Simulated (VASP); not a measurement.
# Counting the atoms in a cell of La₃In

La₃In in the cubic space group Pm3̄m, with a = 4.964 Å. Cell and atoms were relaxed with PBEsol in VASP.

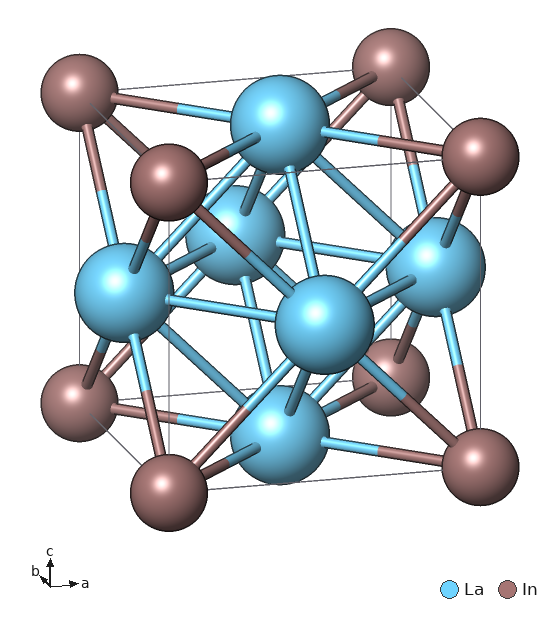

The picture shows more atoms than one cell owns: a corner is shared by eight cells, an edge by four and a face by two. That gives:

| element | place | drawn | share of each | atoms |
| --- | --- | --- | --- | --- |
| La | on a face | 6 | 1/2 | 3 |
| In | at a corner | 8 | 1/8 | 1 |

So the cell holds 3 La and 1 In, which is one formula unit of La₃In.

Its volume is 122.34 Å³ and the atoms in it weigh 531.53 u, so the density is 531.53 × 1.6605 / 122.34 = 7.21 g/cm³.

Run time: 60 s on 8 MPI ranks of Intel Xeon Platinum 8488C (Sapphire Rapids), shared host (VASP, cell relaxation, PBEsol, La3In, 4 atoms, k-mesh 10×10×10, cutoff 450 eV).
